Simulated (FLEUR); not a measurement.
# CeClO: parallel and opposed starts, part 2 of 3

Does CeClO prefer parallel or opposed moments?

FLEUR MaX-R8.1; PBE with U = 6 eV on Ce f; all-electron FLAPW, Dirac cores, scalar-relativistic bands.

So far, largest spin moment in the muffin-tin sphere (μB): step 2 (start 1: ferro ++) 0.997.

## Step 3: Run 2 (antiferro +-)

Reversing part of the moments tests the sign of the couplings between them.

inp.xml reads:

```
<?xml version="1.0" encoding="UTF-8" standalone="no"?>
<fleurInput fleurInputVersion="0.39">
   <comment>
      CeClO
   </comment>
   <calculationSetup>
      <cutoffs Kmax="3.8" Gmax="11.4" GmaxXC="11.4" numbands="0"/>
      <scfLoop itmax="130" minDistance="0.0001" maxIterBroyd="15" imix="Anderson" alpha="0.05" precondParam="0.0" spinf="2.0" sdNocoIR="T"/>
      <coreElectrons ctail="T" frcor="F" kcrel="0" coretail_lmax="0"/>
      <xcFunctional name="pbe" relativisticCorrections="F"/>
      <magnetism jspins="2"/>
      <soc l_soc="F" theta="0.0" phi="0.0" spav="F"/>
      <expertModes spex="0" secvar="F"/>
      <geometryOptimization l_f="F" forcealpha="1.0" forcemix="BFGS" epsdisp="0.00001" epsforce="0.00001"/>
      <ldaU l_linMix="F" mixParam="0.05" spinf="1.0"/>
   </calculationSetup>
   <cell>
      <bzIntegration valenceElectrons="50.0" mode="hist" fermiSmearingEnergy="0.00110248">
         <kPointListSelection listName="default-1"/>
         <xi:include xmlns:xi="http://www.w3.org/2001/XInclude" href="kpts.xml"> </xi:include>
      </bzIntegration>
      <xi:include xmlns:xi="http://www.w3.org/2001/XInclude" href="sym.xml"> </xi:include>
      <bulkLattice scale="1.0">
         <bravaisMatrix>
            <row-1>    7.7225547807903592     0.0000000000000000     0.0000000000000000</row-1>
            <row-2>    0.0000000000000000     7.7225547807903592     0.0000000000000000</row-2>
            <row-3>    0.0000000000000000     0.0000000000000000    12.9518049127834782</row-3>
         </bravaisMatrix>
      </bulkLattice>
   </cell>
   <atomSpecies>
      <species name="Cerium (Ce1.000" element="Ce" atomicNumber="58">
         <mtSphere radius="2.79" gridPoints="923" logIncrement="0.014"/>
         <atomicCutoffs lmax="10" lnonsphr="8"/>
         <electronConfig flipSpins="F">
            <coreConfig>(1s1/2) (2s1/2) (2p1/2) (2p3/2) (3s1/2) (3p1/2) (3p3/2) (4s1/2) (3d3/2) (3d5/2) (4p1/2) (4p3/2) (4d3/2) (4d5/2)</coreConfig>
            <valenceConfig>(5s1/2) (5p1/2) (5p3/2) (6s1/2) (5d3/2) (5d5/2) (4f5/2) (4f7/2)</valenceConfig>
            <stateOccupation state="(5d3/2)" spinUp="0.2" spinDown="0.2"/>
            <stateOccupation state="(5d5/2)" spinUp="0.3" spinDown="0.3"/>
            <stateOccupation state="(4f5/2)" spinUp="0.4285714285714" spinDown="0.0"/>
            <stateOccupation state="(4f7/2)" spinUp="0.5714285714286" spinDown="0.0"/>
         </electronConfig>
         <energyParameters s="6" p="6" d="5" f="4"/>
         <ldaU l="3" U="6.0" J="0.0" l_amf="F"/>
         <lo type="SCLO" l="0" n="5" eDeriv="0"/>
         <lo type="SCLO" l="1" n="5" eDeriv="0"/>
      </species>
      <species name="Cerium (Ce-1.000" element="Ce" atomicNumber="58">
         <mtSphere radius="2.79" gridPoints="923" logIncrement="0.014"/>
         <atomicCutoffs lmax="10" lnonsphr="8"/>
         <electronConfig flipSpins="F">
            <coreConfig>(1s1/2) (2s1/2) (2p1/2) (2p3/2) (3s1/2) (3p1/2) (3p3/2) (4s1/2) (3d3/2) (3d5/2) (4p1/2) (4p3/2) (4d3/2) (4d5/2)</coreConfig>
            <valenceConfig>(5s1/2) (5p1/2) (5p3/2) (6s1/2) (5d3/2) (5d5/2) (4f5/2) (4f7/2)</valenceConfig>
            <stateOccupation state="(5d3/2)" spinUp="0.2" spinDown="0.2"/>
            <stateOccupation state="(5d5/2)" spinUp="0.3" spinDown="0.3"/>
            <stateOccupation state="(4f5/2)" spinUp="0.0" spinDown="0.4285714285714"/>
            <stateOccupation state="(4f7/2)" spinUp="0.0" spinDown="0.5714285714286"/>
         </electronConfig>
         <energyParameters s="6" p="6" d="5" f="4"/>
         <ldaU l="3" U="6.0" J="0.0" l_amf="F"/>
         <lo type="SCLO" l="0" n="5" eDeriv="0"/>
         <lo type="SCLO" l="1" n="5" eDeriv="0"/>
      </species>
      <species name="Chlorine (Cl)" element="Cl" atomicNumber="17">
         <mtSphere radius="2.8" gridPoints="925" logIncrement="0.013"/>
         <atomicCutoffs lmax="10" lnonsphr="8"/>
         <electronConfig flipSpins="F">
            <coreConfig>(1s1/2) (2s1/2) (2p1/2) (2p3/2)</coreConfig>
            <valenceConfig>(3s1/2) (3p1/2) (3p3/2)</valenceConfig>
            <stateOccupation state="(3p1/2)" spinUp="0.833333" spinDown="0.833333"/>
            <stateOccupation state="(3p3/2)" spinUp="1.666667" spinDown="1.666667"/>
         </electronConfig>
         <energyParameters s="3" p="3" d="3" f="4"/>
      </species>
      <species name="Oxygen (O)" element="O" atomicNumber="8">
         <mtSphere radius="1.58" gridPoints="523" logIncrement="0.02"/>
         <atomicCutoffs lmax="6" lnonsphr="4"/>
         <electronConfig flipSpins="F">
            <coreConfig>(1s1/2)</coreConfig>
            <valenceConfig>(2s1/2) (2p1/2) (2p3/2)</valenceConfig>
            <stateOccupation state="(2p1/2)" spinUp="0.666667" spinDown="0.666667"/>
            <stateOccupation state="(2p3/2)" spinUp="1.333333" spinDown="1.333333"/>
         </electronConfig>
         <energyParameters s="2" p="2" d="3" f="4"/>
      </species>
   </atomSpecies>
   <atomGroups>
      <atomGroup species="Cerium (Ce1.000">
         <relPos label="                   1">1.000/2.000 .0000000000 .1748200000</relPos>
         <force calculate="T" relaxXYZ="TTT"/>
      </atomGroup>
      <atomGroup species="Cerium (Ce-1.000">
         <relPos label="                   2">.0000000000 1.000/2.000 -.1748200000</relPos>
         <force calculate="T" relaxXYZ="TTT"/>
      </atomGroup>
      <atomGroup species="Chlorine (Cl)">
         <relPos label="                   3">1.000/2.000 .0000000000 -.3701000000</relPos>
         <force calculate="T" relaxXYZ="TTT"/>
      </atomGroup>
      <atomGroup species="Chlorine (Cl)">
         <relPos label="                   4">.0000000000 1.000/2.000 .3701000000</relPos>
         <force calculate="T" relaxXYZ="TTT"/>
      </atomGroup>
      <atomGroup species="Oxygen (O)">
         <relPos label="                   5">1.000/2.000 1.000/2.000 .0000000000</relPos>
         <relPos label="                   6">.0000000000 .0000000000 .0000000000</relPos>
         <force calculate="T" relaxXYZ="TTT"/>
      </atomGroup>
   </atomGroups>
   <output dos="F" band="F" slice="F">
      <bandDOS minEnergy="-.5*Htr" maxEnergy="0.5*Htr" sigma="0.015" storeEVData="T"/>
      <plotting iplot="0" polar="F">
         <plot TwoD="T" vec1="  1.0  0.0  0.0" vec2="  0.0  1.0  0.0" vec3="  0.0  0.0  1.0" zero="  0.0  0.0  0.0" file="plot"/>
      </plotting>
      <moessbauerParams electricFieldGradient="F" isomerShift="F" coreHyperfine="F" valenceHyperfine="F"/>
   </output>
</fleurInput>
```

crystal.txt reads:

```
CeClO
&input film=F cartesian=F /
4.08660000000  0.00000000000  0.00000000000
0.00000000000  4.08660000000  0.00000000000
0.00000000000  0.00000000000  6.85380000000
1.8897261246
1.0 1.0 1.0

6
58 0.50000000000  0.00000000000  0.17482000000 : 1.000
58 0.00000000000  0.50000000000  0.82518000000 : -1.000
17 0.50000000000  0.00000000000  0.62990000000
17 0.00000000000  0.50000000000  0.37010000000
8 0.50000000000  0.50000000000  0.00000000000
8 0.00000000000  0.00000000000  0.00000000000

&kpt div1=6 div2=6 div3=6 gamma=T /
```

On the command line:

```
$ OMP_NUM_THREADS=1 inpgen -f crystal.txt > inpgen.log  # inp.xml is then edited as shown
$ OMP_NUM_THREADS=1 mpirun -n 2 fleur_MPI > fleur.log
```

What it wrote:

```text
[banner, memory and clock lines left out]
Welcome to FLEUR        (www.flapw.de)
      MaX-Release 8.1          (www.max-centre.eu)

 ========== k-point set info ==========
 Selected k-point list: default-1
 k-point list type: mesh
 6 x 6 x 6
 Number of k points: 40

 ------------Calculation Setup---------------------------
 Number of PE/node        :            2
 Number of OMP-threads    :            1
 k-points in parallel     :            2
 pe's per k-point         :            1
 No of k-point loops      :           20
 Eigenvalue solver        :       lapack
 Number of basis functions:          772
 Approximate size of matrices (H+S) per k-point:         0.018 GB
 Iteration:     1   Distance:      24.47753559 me/bohr^3
 Iteration:     2   Distance:      21.82062906 me/bohr^3
 Iteration:     3   Distance:      13.94974799 me/bohr^3
 Iteration:     4   Distance:      12.05419375 me/bohr^3
 Iteration:     5   Distance:       2.43549678 me/bohr^3
 Iteration:     6   Distance:       1.25045269 me/bohr^3
 Iteration:     7   Distance:       0.38210765 me/bohr^3
 Iteration:     8   Distance:       0.19522707 me/bohr^3
 Iteration:     9   Distance:       0.11531005 me/bohr^3
 Iteration:    10   Distance:       0.03710465 me/bohr^3
 Iteration:    11   Distance:       0.02323805 me/bohr^3
 Iteration:    12   Distance:       0.00842532 me/bohr^3
 Iteration:    13   Distance:       0.00181560 me/bohr^3
 Iteration:    14   Distance:       0.00152596 me/bohr^3
 Iteration:    15   Distance:       0.00084069 me/bohr^3
 Iteration:    16   Distance:       0.00068946 me/bohr^3
 Iteration:    17   Distance:       0.00023593 me/bohr^3
 Iteration:    18   Distance:       0.00010136 me/bohr^3
 Iteration:    19   Distance:       0.00002304 me/bohr^3

 ********************************************************************
 Run finished successfully
 Stop message:
   all done
 ********************************************************************

--- out.xml (last complete iteration) ---
<iteration numberForCurrentRun="   19" overallNumber="   19">
         [... left out ...]
         <bandgap value="3.9831141089" units="eV"/>
         <sumValenceSingleParticleEnergies value="-4.8423338389" units="Htr"/>
         <FermiEnergy value="0.2525504515" units="Htr"/>
         <valenceDensity>
            <mtCharges spin="1">
               <mtCharge atomType="1" total="5.3468671" s="1.0307440" p="2.8853486" d="0.3415070" f="1.0691356"/>
               <mtCharge atomType="2" total="4.3490668" s="1.0294831" p="2.8803642" d="0.3305977" f="0.0883942"/>
               <mtCharge atomType="3" total="3.4794122" s="0.9589917" p="2.4933554" d="0.0204480" f="0.0047304"/>
               <mtCharge atomType="4" total="3.4804254" s="0.9593331" p="2.4923650" d="0.0216631" f="0.0050174"/>
               <mtCharge atomType="5" total="2.5627804" s="0.7857104" p="1.7730694" d="0.0033940" f="0.0005173"/>
            </mtCharges>
            <mtCharges spin="2">
               <mtCharge atomType="1" total="4.3490668" s="1.0294831" p="2.8803642" d="0.3305977" f="0.0883942"/>
               <mtCharge atomType="2" total="5.3468671" s="1.0307440" p="2.8853486" d="0.3415070" f="1.0691356"/>
               <mtCharge atomType="3" total="3.4804254" s="0.9593331" p="2.4923650" d="0.0216631" f="0.0050174"/>
               <mtCharge atomType="4" total="3.4794122" s="0.9589917" p="2.4933554" d="0.0204480" f="0.0047304"/>
               <mtCharge atomType="5" total="2.5627804" s="0.7857104" p="1.7730694" d="0.0033940" f="0.0005173"/>
            </mtCharges>
            <spinDependentCharge spin="1" total="25.0000000" interstitial="3.2186677" mtSpheres="21.7813323"/>
            <spinDependentCharge spin="2" total="25.0000000" interstitial="3.2186677" mtSpheres="21.7813323"/>
            <totalCharge value="50.0000000000"/>
         </valenceDensity>
         [... left out ...]
         <magneticMomentsInMTSpheres units="muBohr">
            <globalMagMoment atomType="1" vec="0.00000   0.00000   0.99780"/>
            <localMagMoment atomType="1" vec="0.00000   0.00000   0.99780"/>
            <globalMagMoment atomType="2" vec="0.00000   0.00000  -0.99780"/>
            <localMagMoment atomType="2" vec="0.00000   0.00000  -0.99780"/>
            <globalMagMoment atomType="3" vec="0.00000   0.00000  -0.00101"/>
            <localMagMoment atomType="3" vec="0.00000   0.00000  -0.00101"/>
            <globalMagMoment atomType="4" vec="0.00000   0.00000   0.00101"/>
            <localMagMoment atomType="4" vec="0.00000   0.00000   0.00101"/>
            <globalMagMoment atomType="5" vec="0.00000   0.00000   0.00000"/>
            <localMagMoment atomType="5" vec="0.00000   0.00000   0.00000"/>
         </magneticMomentsInMTSpheres>
         [... left out ...]
         <totalEnergy value="   -18804.6931937673" units="Htr">
            <sumOfEigenvalues value="   -11527.8833285144">
               <coreElectrons value="-11523.0409946754"/>
               <valenceElectrons value="-4.8423338389"/>
            </sumOfEigenvalues>
            <densityCoulombPotentialIntegral value="-30984.7532170633"/>
            <densityEffectivePotentialIntegral value="-31629.3750097270"/>
            <chargeDenXCDenIntegral value="-494.3569745917"/>
            <FockExchangeEnergyValence value="0.0000000000"/>
            <FockExchangeEnergyCore value="0.0000000000"/>
         [... left out ...]
            <dftUCorrection value="-0.2151075849"/>
            <tkbTimesEntropy value="0.0000000000"/>
            <freeEnergy value="-18804.6931937673"/>
            <extrapolationTo0K value="-18804.6931937673"/>
         </totalEnergy>
         [... left out ...]
         <ldaUDensityMatrixConvergence>
            <distance spin="1" distance="0.000000"/>
            <distance spin="2" distance="0.000000"/>
         </ldaUDensityMatrixConvergence>
         <densityConvergence units="me/bohr^3">
            <chargeDensity spin="1" distance="0.0000158223"/>
            <chargeDensity spin="2" distance="0.0000158223"/>
            <overallChargeDensity distance="0.0000230407"/>
            <spinDensity distance="0.0000216914"/>
         </densityConvergence>
      </iteration>
```

It took 7.4 min on 2 MPI ranks of Arm Neoverse V1, shared host; peak memory 0.31 GiB.

Spin moment in the muffin-tin sphere by atom:

| atom | spin moment in the muffin-tin sphere (μB) |
| --- | --- |
| Ce1 | 0.998 |
| Ce2 | -0.998 |
| Cl3 | -0.001 |
| Cl4 | 0.001 |
| O5 | 0.000 |
| O6 | 0.000 |

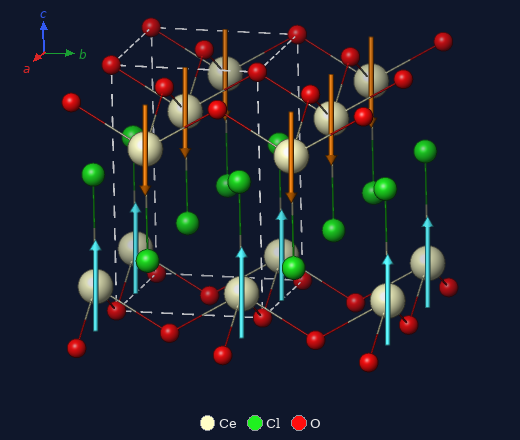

Spin moment in the muffin-tin sphere as arrows, the longest 0.998 μB. Up and down stand for the sign. Arrows give size and sign along the axis of quantisation, drawn up and down the page. The two directions have two colours. 2×2×1 cells are drawn. Some periodic images of atoms are drawn too.

Numbers from this step:

| Item | Value |
| --- | --- |
| free energy | -511701.7697 eV |
| program's band gap on this mesh (in a metal only a level spacing) | 3.983 eV |
| magnetization | 0 μB |
| final state | antiferromagnetic |

It lies 0.111 meV a seeded atom under the first start, and its largest moment is 0.998 μB against 0.997 μB.

## Step 4: Ranking

Free energies are divided by the number of seeded atoms.

Orders:

| start | final state | typed order kept | energy over the lowest (meV a seeded atom) | largest sphere moment (μB) | net moment (μB a primitive cell) | mesh matched | CPU time (s) |
| --- | --- | --- | --- | --- | --- | --- | --- |
| ferro ++ | ferromagnetic | yes | 0.1106 | 0.9973 | 2 | yes | 375.5 |
| antiferro +- | antiferromagnetic | yes | 0 | 0.9978 | 0 | yes | 887.4 |

(Part 2 of 3 ends here.)

[Logs and program files are shortened in this print: banners, set-up blocks, solver, clock and traceback lines can be left out without a mark of their own.]

[Logs are printed without paths, hosts, clocks, repeated set-up lines and the standing remarks that a program may print on its own settings, such as how far it seeks lower states.]

[Hosts, paths, dates, database ids (printed as entryN), source tags and the programs' standing remarks are cut or masked in the printed files.]

[Where a cell is said to come from a database of computed structures, the database is the Materials Project.]
